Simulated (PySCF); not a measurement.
# Single-point calculation, with input and output: H2

System: H2.
Method: RKS-hse06/minao, tddft (PySCF 2.14.0).

Some settings of this run were made unusual or wrong on purpose.

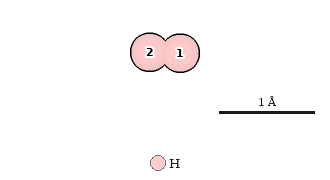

Fig. 1: The structure as given in the input (ball-and-stick view, seen at a tilt; atoms are numbered from 1 in the order of the input). Bond lengths as drawn: H–H 0.32 Å.

**Input**
```python
from pyscf import gto, dft, tdscf

mol = gto.M(
    atom='H 0 0 0; H 0 0 0.608',
    basis='minao',
    charge=0,
    spin=0,
    unit='bohr',
    symmetry=True,
    verbose=4,
)
mf = dft.RKS(mol, xc='hse06')
mf.kernel()
td = tdscf.TDDFT(mf)
td.nstates = 4
td.kernel()
td.analyze()
mf.dip_moment()
print('orbital energies (hartree):', mf.mo_energy[..., max(0, mol.nelec[1]-3):mol.nelec[0]+3].round(4))
```

Command:
```bash
OMP_NUM_THREADS=1 python input.py
```

**The program's output**
```
PySCF version 2.14.0

[INPUT] verbose = 4
[INPUT] num. atoms = 2
[INPUT] num. electrons = 2
[INPUT] charge = 0
[INPUT] spin (= nelec alpha-beta = 2S) = 0
[INPUT] symmetry True subgroup None
[INPUT] Mole.unit = bohr
[INPUT] Symbol           X                Y                Z      unit          X                Y                Z       unit  Magmom
[INPUT]  1 H      0.000000000000   0.000000000000   0.000000000000 AA    0.000000000000   0.000000000000   0.000000000000 Bohr   0.0
[INPUT]  2 H      0.000000000000   0.000000000000   0.321739744239 AA    0.000000000000   0.000000000000   0.608000000000 Bohr   0.0

nuclear repulsion = 1.64473684210526
point group symmetry = Dooh
symmetry origin: [0.    0.    0.304]
symmetry axis x: [1. 0. 0.]
symmetry axis y: [0. 1. 0.]
symmetry axis z: [0. 0. 1.]
num. orbitals of irrep A1g = 1
num. orbitals of irrep A1u = 1
number of shells = 2
number of NR pGTOs = 10
number of NR cGTOs = 2
basis = minao
ecp = {}

******** <class 'pyscf.dft.rks_symm.SymAdaptedRKS'> ********
method = SymAdaptedRKS
initial guess = minao
damping factor = 0
level_shift factor = 0
DIIS = <class 'pyscf.scf.diis.CDIIS'>
diis_start_cycle = 1
diis_space = 8
diis_damp = 0
SCF conv_tol = 1e-09
SCF conv_tol_grad = None
SCF max_cycles = 50
direct_scf = True
direct_scf_tol = 1e-13
XC library pyscf.dft.libxc version 7.0.0
    S. Lehtola, C. Steigemann, M. J.T. Oliveira, and M. A.L. Marques.,  SoftwareX 7, 1–5 (2018)
XC functionals = hse06
    J. Heyd, G. E. Scuseria, and M. Ernzerhof.,  J. Chem. Phys. 118, 8207 (2003)
    J. Heyd, G. E. Scuseria, and M. Ernzerhof.,  J. Chem. Phys. 124, 219906 (2006)
    A. V. Krukau, O. A. Vydrov, A. F. Izmaylov, and G. E. Scuseria.,  J. Chem. Phys. 125, 224106 (2006)
radial grids:
    Treutler-Ahlrichs [JCP 102, 346 (1995); DOI:10.1063/1.469408] (M4) radial grids

becke partition: Becke, JCP 88, 2547 (1988); DOI:10.1063/1.454033
pruning grids: <function nwchem_prune>
grids dens level: 3
symmetrized grids: True
atomic radii adjust function: <function treutler_atomic_radii_adjust>
small_rho_cutoff = 0
Freeze 0 electrons in irreps []
    2 free electrons in irreps A1g A1u
Set gradient conv threshold to 3.16228e-05
Initial guess from minao.
tot grids = 19616
init E= -0.472325695901437
HOMO (A1g) = -0.627426318349797  LUMO (A1u) = 0.593390397120716  gap/eV = 33.22011
cycle= 1 E= -0.562881238468987  delta_E= -0.0906  |g|=    0  |ddm|= 1.19
HOMO (A1g) = -0.624638759182785  LUMO (A1u) = 0.603130702657874  gap/eV = 33.40931
cycle= 2 E= -0.562881238468987  delta_E=    0  |g|=    0  |ddm|=    0
HOMO (A1g) = -0.624638759182785  LUMO (A1u) = 0.603130702657874  gap/eV = 33.40931
Extra cycle  E= -0.562881238468987  delta_E=    0  |g|=    0  |ddm|=    0
converged SCF energy = -0.562881238468987

******** <class 'pyscf.tdscf.rks.TDDFT'> for <class 'pyscf.dft.rks_symm.SymAdaptedRKS'> ********
nstates = 4 singlet
deg_eia_thresh = 1.000e-03
wfnsym = None
conv_tol = 1e-05
eigh lindep = 1e-12
eigh level_shift = 0
eigh max_cycle = 100

Excitation energies (eV)
[34.31140371]

** Singlet excitation energies and oscillator strengths **
Excited State   1:  A1u     34.31140 eV     36.13 nm  f=1.2574
       1 -> 2         0.70802

** Transition electric dipole moments (AU) **
state          X           Y           Z        Dip. S.      Osc.
  1         0.0000      0.0000     -1.2230      1.4958      1.2574

** Transition velocity dipole moments (imaginary part, AU) **
state          X           Y           Z        Dip. S.      Osc.
  1        -0.0000     -0.0000     -0.7904      0.6247      0.3303

** Transition magnetic dipole moments (imaginary part, AU) **
state          X           Y           Z
  1        -0.0000     -0.0000     -0.0000
Dipole moment(X, Y, Z, Debye):  0.00000,  0.00000, -0.00000
orbital energies (hartree): [-0.6246  0.6031]
```

**Outcome**

| quantity | value |
| --- | --- |
| outcome | converged |
| SCF energy | −0.562881 hartree |
| dipole moment | 0.00 D |
| hardware | 1 CPU thread, shared host |
| wall time | 0.95 s |

**Diagnosis**

Some settings of this run were drawn to be unusual or wrong. It converged; results that depend on the unusual settings are not reference values.

Hardware: one thread of Intel Xeon Platinum 8488C. The machine was shared with other jobs.
